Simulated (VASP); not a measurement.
# LaAsRuO: accuracy against cost in the SCF threshold and speed settings, part 2 of 4

How sensitive are energy, pressure and forces of LaAsRuO to the SCF threshold and speed settings? The series runs use PBE. The start is a computed cell from the Materials Project.

VASP 6.6.1; PBE, no spin polarisation; plane waves and PAW (La, As, Ru_pv, O).

Still holding for the runs below: This run has no spin polarisation, although Ru can carry a moment. The k-mesh is coarse for a metal.

So far. Step 5 (SCF threshold: EDIFF = 1E-05): Against the run before the energy stays within 0.01 meV an atom; the pressure moves by -0.07 GPa, after 15 cycles in 35 s.

### Step 6. SCF threshold: EDIFF = 1E-06

INCAR reads:

```
SYSTEM = LaAsRuO
PREC = Accurate
ENCUT = 520
EDIFF = 1E-06
NELM = 100
ISMEAR = -1
SIGMA = 0.05
LREAL = .FALSE.
ALGO = Normal
GGA = PE
NBANDS = 44
LASPH = .TRUE.
LORBIT = 11
LWAVE = .FALSE.
LCHARG = .FALSE.
KPAR = 8
ISIF = 2
```

POSCAR reads:

```
LaAsRuO
1.0
    4.1875720000      0.0000000000      0.0000000000
    0.0000000000      4.1875720000      0.0000000000
    0.0000000000      0.0000000000      9.1158540000
La As Ru O
2 2 2 2
Direct
    0.0000000000      0.5000000000      0.7898370000
    0.5000000000      0.0000000000      0.2101630000
    0.0000000000      0.5000000000      0.4451850000
    0.5000000000      0.0000000000      0.5548150000
    0.0000000000      0.0000000000      0.0000000000
    0.5000000000      0.5000000000      0.0000000000
    0.0000000000      0.0000000000      0.5000000000
    0.5000000000      0.5000000000      0.5000000000
```

KPOINTS reads:

```
Automatic mesh
0
Gamma
6 6 3
0 0 0
```

The projector-augmented-wave data sets are La, As, Ru_pv and O (PBE family, release 64).

Run with:

```
> mpirun -np 8 vasp_std
```

Log:

```text
[... set-up lines as in an earlier step ...]
 entering main loop
       N       E                     dE             d eps       ncg     rms          rms(c)
[... 13 cycles as in an earlier step ...]
DAV:  14    -0.488380434857E+02   -0.12857E-04   -0.85413E-05  3112   0.564E-02    0.122E-02
DAV:  15    -0.488380436611E+02   -0.17542E-06   -0.27166E-05  3352   0.249E-02    0.427E-03
DAV:  16    -0.488380433911E+02    0.27000E-06   -0.21936E-06  1712   0.987E-03
   1 F= -.48838043E+02 E0= -.48814341E+02  d E =-.474044E-01
```

Wall time 38 s (8 MPI ranks of Intel Xeon Platinum 8259CL at 2.50GHz (Skylake/Cascade Lake), shared host); peak memory 3 GiB.

Parts of OUTCAR (step 6):

```text
  Total        0.1014166      0.1014166     -0.0664126      0.0000000      0.0000000      0.0000000
  in kB        1.0164772      1.0164772     -0.6656393      0.0000000      0.0000000      0.0000000
  external PRESSURE =       0.4557717 kB  Pullay stress =       0.0000000 kB

 POSITION                                       TOTAL-FORCE (eV/Angst)
 -----------------------------------------------------------------------------------
      0.00000      2.09379      7.20004        -0.000000     -0.000000      0.135640
      2.09379      0.00000      1.91582         0.000000      0.000000     -0.135640
      0.00000      2.09379      4.05824         0.000000     -0.000000     -0.239020
      2.09379      0.00000      5.05761         0.000000     -0.000000      0.239020
      0.00000      0.00000      0.00000         0.000000     -0.000000      0.000000
      2.09379      2.09379      0.00000        -0.000000      0.000000      0.000000
      0.00000      0.00000      4.55793         0.000000     -0.000000      0.000000
      2.09379      2.09379      4.55793         0.000000      0.000000      0.000000
 -----------------------------------------------------------------------------------
    total drift:                                0.000000     -0.000000     -0.000000

  FREE ENERGIE OF THE ION-ELECTRON SYSTEM (eV)
  ---------------------------------------------------
  free  energy   TOTEN  =       -48.8380433911 eV

  energy  without entropy=      -48.7906390043  energy(sigma->0) =      -48.81434120

[... 2 parts as in an earlier step ...]

[... 1 further part left out ...]
[key lines of the parts left out:]
E-fermi :   7.3241
```

Against the run before the energy stays within 0.01 meV an atom; the pressure moves by +0.01 GPa, after 16 cycles in 38 s.

### Step 7. SCF threshold: EDIFF = 1E-08

Changes to INCAR since step 6:

```diff
@@ -3,3 +3,3 @@
 ENCUT = 520
-EDIFF = 1E-06
+EDIFF = 1E-08
 NELM = 100
```

POSCAR is that of step 6.

KPOINTS is that of step 6.

Run with:

```
> mpirun -np 8 vasp_std
```

Log:

```text
[... set-up lines as in an earlier step ...]
 entering main loop
       N       E                     dE             d eps       ncg     rms          rms(c)
[... 14 cycles as in an earlier step ...]
DAV:  15    -0.488380436665E+02   -0.18080E-06   -0.27218E-05  3408   0.249E-02    0.427E-03
DAV:  16    -0.488380434818E+02    0.18473E-06   -0.30338E-06  3224   0.967E-03    0.140E-03
DAV:  17    -0.488380434487E+02    0.33089E-07   -0.44818E-07  3232   0.339E-03    0.660E-04
DAV:  18    -0.488380434011E+02    0.47579E-07   -0.68217E-08  2344   0.152E-03    0.218E-04
DAV:  19    -0.488380434339E+02   -0.32765E-07   -0.46615E-09  1248   0.912E-04    0.111E-04
DAV:  20    -0.488380434317E+02    0.21764E-08   -0.29127E-09  1168   0.566E-04
   1 F= -.48838043E+02 E0= -.48814343E+02  d E =-.474000E-01
```

It took 44 s on 8 MPI ranks; peak memory 3 GiB; 5.4 min of CPU time.

From OUTCAR (step 7):

```text
  Total        0.0991623      0.0991623     -0.0697506      0.0000000      0.0000000      0.0000000
  in kB        0.9938833      0.9938833     -0.6990957      0.0000000      0.0000000      0.0000000
  external PRESSURE =       0.4295570 kB  Pullay stress =       0.0000000 kB

 POSITION                                       TOTAL-FORCE (eV/Angst)
 -----------------------------------------------------------------------------------
      0.00000      2.09379      7.20004         0.000000      0.000000      0.136510
      2.09379      0.00000      1.91582        -0.000000      0.000000     -0.136510
      0.00000      2.09379      4.05824        -0.000000      0.000000     -0.239178
      2.09379      0.00000      5.05761        -0.000000     -0.000000      0.239178
      0.00000      0.00000      0.00000        -0.000000     -0.000000      0.000000
      2.09379      2.09379      0.00000        -0.000000      0.000000      0.000000
      0.00000      0.00000      4.55793        -0.000000     -0.000000      0.000000
      2.09379      2.09379      4.55793         0.000000      0.000000      0.000000
 -----------------------------------------------------------------------------------
    total drift:                                0.000000     -0.000000     -0.000000

  FREE ENERGIE OF THE ION-ELECTRON SYSTEM (eV)
  ---------------------------------------------------
  free  energy   TOTEN  =       -48.8380434317 eV

  energy  without entropy=      -48.7906434435  energy(sigma->0) =      -48.81434344

[... 2 parts as in an earlier step ...]

[... 1 further part left out ...]
[key lines of the parts left out:]
E-fermi :   7.3241
```

Against the run before the energy stays within 0.01 meV an atom and the pressure within 0.01 GPa, after 20 cycles in 44 s.

### Step 8. The SCF threshold series as a table

This step: convergence of PBE results with the threshold; plane waves and PAW (VASP 6.6.1).

Derived from the runs above.

Differences are taken from the run with EDIFF = 1E-08. Results of the series, by row:

| setting | status | energy less the reference (meV/atom) | pressure (GPa) | largest force difference (meV/Å) | SCF cycles | wall time (s) |
| --- | --- | --- | --- | --- | --- | --- |
| EDIFF = 0.01 | converged | 0.1646 | -0.07298 | 153.8 | 11 | 27 |
| EDIFF = 0.001 | converged | 0.02632 | 0.06644 | 1.345 | 12 | 28 |
| EDIFF = 1E-04 | converged | 0.001721 | 0.1065 | 12.97 | 13 | 31 |
| EDIFF = 1E-05 | converged | 9.74e-4 | 0.03737 | 3.937 | 15 | 35 |
| EDIFF = 1E-06 | converged | 2.80e-4 | 0.04558 | 0.87 | 16 | 38 |
| EDIFF = 1E-08 | converged | 0 | 0.04296 | 0 | 20 | 44 |

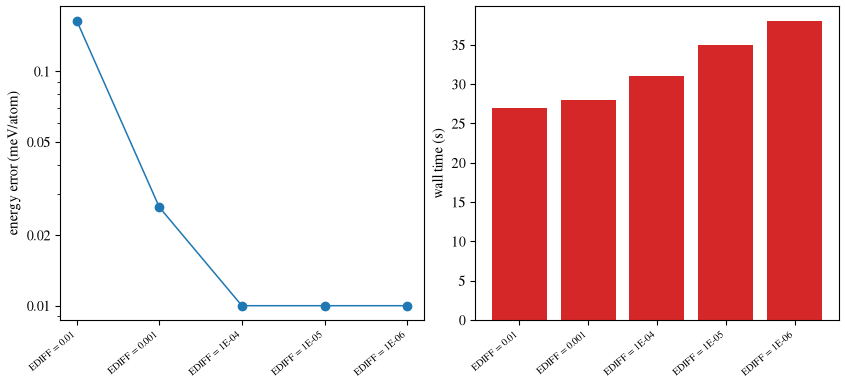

The energy error in size, against the reference run (errors under 0.01 are drawn at 0.01), and the wall time by setting.

### Step 9. Speed settings: KPAR = 1, NCORE = 1

This step: PBE, no spin polarisation; plane waves and PAW (La, As, Ru_pv, O) (VASP 6.6.1).

KPAR splits the ranks over k-points and NCORE shares a band among ranks; these and NSIM or LPLANE change the time, not the physics, while LREAL, PREC, ALGO and ISYM can move both.

Changes to INCAR since step 7:

```diff
@@ -3,3 +3,3 @@
 ENCUT = 520
-EDIFF = 1E-08
+EDIFF = 1E-06
 NELM = 100
@@ -15,3 +15,4 @@
 LCHARG = .FALSE.
-KPAR = 8
+KPAR = 1
+NCORE = 1
 ISIF = 2
```

POSCAR is that of step 7.

KPOINTS is that of step 7.

Run with:

```
> mpirun -np 8 vasp_std
```

Log:

```text
[banner, memory and clock lines left out]
running    8 mpi-ranks, on    1 nodes
 distrk:  each k-point on    8 cores,    1 groups
 distr:  one band on    1 cores,    8 groups

 POSCAR found type information on POSCAR LaAsRuO
 POSCAR found :  4 types and       8 ions
 [... a notice as in an earlier step ...]

 LDA part: xc-table for (Slater+PW92), standard interpolation
|                                                                             |
|           W    W    AA    RRRRR   N    N  II  N    N   GGGG   !!!           |
|           W    W   A  A   R    R  NN   N  II  NN   N  G    G  !!!           |
|           W    W  A    A  R    R  N N  N  II  N N  N  G       !!!           |
|           W WW W  AAAAAA  RRRRR   N  N N  II  N  N N  G  GGG   !            |
|           WW  WW  A    A  R   R   N   NN  II  N   NN  G    G                |
|           W    W  A    A  R    R  N    N  II  N    N   GGGG   !!!           |
|                                                                             |
|     The number of bands has been changed from the values supplied in        |
|     The orbitals not found in the WAVECAR file will be initialized with     |
|     random numbers, which is usually adequate. For correlated               |
|     calculations, however, you should redo the groundstate calculation.     |
|     I found NBANDS = 44. Now, NBANDS = 48.                                  |
|                                                                             |

 POSCAR, INCAR and KPOINTS ok, starting setup
 FFT: planning ... GRIDC
 FFT: planning ... GRID_SOFT
 FFT: planning ... GRID
 WAVECAR not read
 entering main loop
       N       E                     dE             d eps       ncg     rms          rms(c)
DAV:   1     0.933148814887E+03    0.93315E+03   -0.30642E+04  2080   0.210E+03
DAV:   2     0.130043997466E+03   -0.80310E+03   -0.75858E+03  2184   0.465E+02
DAV:   3    -0.256615591192E+02   -0.15571E+03   -0.14658E+03  2776   0.202E+02
DAV:   4    -0.510536110685E+02   -0.25392E+02   -0.24119E+02  3456   0.660E+01
DAV:   5    -0.534249270549E+02   -0.23713E+01   -0.23122E+01  3624   0.205E+01    0.132E+01
DAV:   6    -0.508603875447E+02    0.25645E+01   -0.78138E+01  3040   0.181E+01    0.126E+01
DAV:   7    -0.496343258727E+02    0.12261E+01   -0.29163E+01  3192   0.231E+01    0.754E+00
DAV:   8    -0.488542090436E+02    0.78012E+00   -0.72975E+00  3408   0.105E+01    0.303E+00
DAV:   9    -0.488574438851E+02   -0.32348E-02   -0.96523E-01  3272   0.423E+00    0.137E+00
DAV:  10    -0.488387546360E+02    0.18689E-01   -0.18447E-01  3288   0.255E+00    0.484E-01
DAV:  11    -0.488371535704E+02    0.16011E-02   -0.37642E-02  3448   0.830E-01    0.281E-01
DAV:  12    -0.488379798124E+02   -0.82624E-03   -0.59920E-03  3264   0.475E-01    0.717E-02
DAV:  13    -0.488380227291E+02   -0.42917E-04   -0.94156E-04  3656   0.158E-01    0.465E-02
DAV:  14    -0.488380438430E+02   -0.21114E-04   -0.16122E-04  3040   0.636E-02    0.141E-02
DAV:  15    -0.488380433651E+02    0.47791E-06   -0.32918E-05  3448   0.328E-02    0.699E-03
DAV:  16    -0.488380437550E+02   -0.38989E-06   -0.59439E-06  2496   0.133E-02
   1 F= -.48838044E+02 E0= -.48814338E+02  d E =-.474115E-01
```

Run time: 33 s. Hardware: 8 MPI ranks; peak memory 1.5 GiB; 4 min of CPU time.

From OUTCAR (step 9):

```text
   k-points           NKPTS =     20   k-points in BZ     NKDIM =     20   number of bands    NBANDS=     48

   NELECT =      72.0000    total number of electrons

 E-fermi :   7.3242

 k-point     1 :       0.0000    0.0000    0.0000
  band No.  band energies     occupation
    ...
     31       5.5713      2.00000
     32       6.5716      2.00000
     33       6.8398      1.99988
     34       7.0510      1.99157
     35       7.0510      1.99157
     36       7.7591      0.00033
     37       8.7195      0.00000
     38       8.9040      0.00000
     39       9.3064      0.00000
     40       9.5567      0.00000
    ...

  Total        0.1010427      0.1010427     -0.0620920      0.0000000      0.0000000      0.0000000
  in kB        1.0127301      1.0127301     -0.6223356      0.0000000      0.0000000      0.0000000
  external PRESSURE =       0.4677082 kB  Pullay stress =       0.0000000 kB

 POSITION                                       TOTAL-FORCE (eV/Angst)
 -----------------------------------------------------------------------------------
      0.00000      2.09379      7.20004         0.000000      0.000000      0.136403
      2.09379      0.00000      1.91582         0.000000      0.000000     -0.136403
      0.00000      2.09379      4.05824         0.000000     -0.000000     -0.239076
      2.09379      0.00000      5.05761         0.000000     -0.000000      0.239076
      0.00000      0.00000      0.00000         0.000000      0.000000     -0.000000
      2.09379      2.09379      0.00000        -0.000000     -0.000000     -0.000000
      0.00000      0.00000      4.55793         0.000000      0.000000     -0.000000
      2.09379      2.09379      4.55793         0.000000      0.000000     -0.000000
 -----------------------------------------------------------------------------------
    total drift:                                0.000000     -0.000000     -0.000000

  FREE ENERGIE OF THE ION-ELECTRON SYSTEM (eV)
  ---------------------------------------------------
  free  energy   TOTEN  =       -48.8380437550 eV

  energy  without entropy=      -48.7906322374  energy(sigma->0) =      -48.81433800

[... 8 parts as in an earlier step ...]

[... 8 further parts left out ...]
```

This step gave:

| Property | Result |
| --- | --- |
| electronic steps | 16 |
| bands | 48 |
| pressure | 0.04677 GPa |

The series starts at -6.1018 eV an atom and 0.05 GPa, after 16 cycles in 33 s.

### Step 10. Speed settings: KPAR = 1, NCORE = 2

Changes to INCAR since step 9:

```diff
@@ -16,3 +16,3 @@
 KPAR = 1
-NCORE = 1
+NCORE = 2
 ISIF = 2
```

POSCAR is that of step 9.

KPOINTS is that of step 9.

Run with:

```
> mpirun -np 8 vasp_std
```

Log:

```text
[banner, memory and clock lines left out]
running    8 mpi-ranks, on    1 nodes
[...]
LDA part: xc-table for (Slater+PW92), standard interpolation
 POSCAR, INCAR and KPOINTS ok, starting setup
[...]
entering main loop
       N       E                     dE             d eps       ncg     rms          rms(c)
DAV:   1     0.978268513777E+03    0.97827E+03   -0.30933E+04  1904   0.230E+03
DAV:   2     0.151443481231E+03   -0.82683E+03   -0.80190E+03  2076   0.493E+02
DAV:   3    -0.130267608053E+02   -0.16447E+03   -0.15903E+03  2640   0.235E+02
DAV:   4    -0.486733698739E+02   -0.35647E+02   -0.34051E+02  3244   0.739E+01
[...]
DAV:  14    -0.488380434864E+02   -0.12858E-04   -0.85413E-05  3112   0.564E-02    0.122E-02
DAV:  15    -0.488380436611E+02   -0.17472E-06   -0.27166E-05  3352   0.249E-02    0.427E-03
DAV:  16    -0.488380433907E+02    0.27040E-06   -0.21936E-06  1712   0.987E-03
   1 F= -.48838043E+02 E0= -.48814341E+02  d E =-.474044E-01
```

The job ended after 29 s (8 MPI ranks; peak memory 1.3 GiB; 3.6 min of CPU time).

Parts of OUTCAR (step 10):

```text
  Total        0.1014166      0.1014166     -0.0664125      0.0000000     -0.0000000      0.0000000
  in kB        1.0164775      1.0164775     -0.6656385      0.0000000     -0.0000000      0.0000000
  external PRESSURE =       0.4557721 kB  Pullay stress =       0.0000000 kB

 POSITION                                       TOTAL-FORCE (eV/Angst)
 -----------------------------------------------------------------------------------
      0.00000      2.09379      7.20004         0.000000      0.000000      0.135640
      2.09379      0.00000      1.91582         0.000000     -0.000000     -0.135640
      0.00000      2.09379      4.05824         0.000000      0.000000     -0.239020
      2.09379      0.00000      5.05761         0.000000     -0.000000      0.239020
      0.00000      0.00000      0.00000         0.000000     -0.000000      0.000000
      2.09379      2.09379      0.00000         0.000000      0.000000      0.000000
      0.00000      0.00000      4.55793         0.000000      0.000000      0.000000
      2.09379      2.09379      4.55793         0.000000     -0.000000      0.000000
 -----------------------------------------------------------------------------------
    total drift:                                0.000000     -0.000000     -0.000000

  FREE ENERGIE OF THE ION-ELECTRON SYSTEM (eV)
  ---------------------------------------------------
  free  energy   TOTEN  =       -48.8380433907 eV

  energy  without entropy=      -48.7906390038  energy(sigma->0) =      -48.81434120

[... 2 parts as in an earlier step ...]

[... 1 further part left out ...]
[key lines of the parts left out:]
E-fermi :   7.3241
```

Against the first of the series the energy stays within 0.01 meV an atom and the pressure within 0.01 GPa, after 16 cycles in 29 s.

### Step 11. Speed settings: KPAR = 1, NCORE = 8

Changes to INCAR since step 10:

```diff
@@ -16,3 +16,3 @@
 KPAR = 1
-NCORE = 2
+NCORE = 8
 ISIF = 2
```

POSCAR is that of step 10.

KPOINTS is that of step 10.

Run with:

```
> mpirun -np 8 vasp_std
```

Log:

```text
[banner, memory and clock lines left out]
running    8 mpi-ranks, on    1 nodes
[...]
[... a notice as in an earlier step ...]

 LDA part: xc-table for (Slater+PW92), standard interpolation
 POSCAR, INCAR and KPOINTS ok, starting setup
[...]
entering main loop
       N       E                     dE             d eps       ncg     rms          rms(c)
DAV:   1     0.978268513780E+03    0.97827E+03   -0.30933E+04  1904   0.230E+03
[... 1 cycle as in an earlier step ...]
DAV:   3    -0.130267608054E+02   -0.16447E+03   -0.15903E+03  2640   0.235E+02
DAV:   4    -0.486733698726E+02   -0.35647E+02   -0.34051E+02  3244   0.739E+01
DAV:   5    -0.532247388547E+02   -0.45514E+01   -0.44659E+01  3360   0.276E+01    0.131E+01
DAV:   6    -0.508637517678E+02    0.23610E+01   -0.83585E+01  2648   0.209E+01    0.126E+01
DAV:   7    -0.496175352857E+02    0.12462E+01   -0.30903E+01  3024   0.262E+01    0.744E+00
DAV:   8    -0.488628659108E+02    0.75467E+00   -0.73623E+00  3264   0.115E+01    0.302E+00
DAV:   9    -0.488571018546E+02    0.57641E-02   -0.89653E-01  3096   0.432E+00    0.120E+00
DAV:  10    -0.488382000112E+02    0.18902E-01   -0.15998E-01  3112   0.243E+00    0.444E-01
DAV:  11    -0.488375616174E+02    0.63839E-03   -0.33559E-02  3088   0.754E-01    0.263E-01
[... 1 cycle as in an earlier step ...]
DAV:  13    -0.488380306286E+02   -0.63825E-04   -0.54255E-04  3168   0.113E-01    0.352E-02
DAV:  14    -0.488380434867E+02   -0.12858E-04   -0.85413E-05  3112   0.564E-02    0.122E-02
DAV:  15    -0.488380436618E+02   -0.17510E-06   -0.27166E-05  3352   0.249E-02    0.427E-03
DAV:  16    -0.488380433920E+02    0.26985E-06   -0.21936E-06  1712   0.987E-03
   1 F= -.48838043E+02 E0= -.48814341E+02  d E =-.474044E-01
```

Wall time 28 s (8 MPI ranks); peak memory 1.2 GiB; 3.3 min of CPU time.

OUTCAR, selected parts (step 11):

```text
  Total        0.1014166      0.1014166     -0.0664125      0.0000000      0.0000000      0.0000000
  in kB        1.0164774      1.0164774     -0.6656385      0.0000000      0.0000000      0.0000000
  external PRESSURE =       0.4557721 kB  Pullay stress =       0.0000000 kB

 POSITION                                       TOTAL-FORCE (eV/Angst)
 -----------------------------------------------------------------------------------
      0.00000      2.09379      7.20004         0.000000     -0.000000      0.135640
      2.09379      0.00000      1.91582         0.000000     -0.000000     -0.135640
      0.00000      2.09379      4.05824         0.000000     -0.000000     -0.239020
      2.09379      0.00000      5.05761         0.000000     -0.000000      0.239020
      0.00000      0.00000      0.00000         0.000000      0.000000      0.000000
      2.09379      2.09379      0.00000         0.000000     -0.000000      0.000000
      0.00000      0.00000      4.55793         0.000000      0.000000      0.000000
      2.09379      2.09379      4.55793         0.000000     -0.000000      0.000000
 -----------------------------------------------------------------------------------
    total drift:                                0.000000     -0.000000     -0.000000

  FREE ENERGIE OF THE ION-ELECTRON SYSTEM (eV)
  ---------------------------------------------------
  free  energy   TOTEN  =       -48.8380433920 eV

  energy  without entropy=      -48.7906390051  energy(sigma->0) =      -48.81434120

[... 2 parts as in an earlier step ...]

[... 1 further part left out ...]
[key lines of the parts left out:]
E-fermi :   7.3241
```

Against the first of the series the energy stays within 0.01 meV an atom and the pressure within 0.01 GPa, after 16 cycles in 28 s.

(Part 2 of 4 ends here.)

[Lines on the potential files, build, host, timing and source positions are cut from VASP's logs without a mark.]

[Logs are printed without paths, hosts, clocks, repeated set-up lines and the standing remarks that a program may print on its own settings, such as how far it seeks lower states.]

[Hosts, paths, dates, database ids (printed as entryN), source tags and the programs' standing remarks are cut or masked in the printed files.]

[A measured line is paired with the nearest computed mode of its activity, which favours agreement.]

[In band tables of VASP the shares of atoms and orbitals are scaled to a sum of 1 inside the atoms' spheres.]
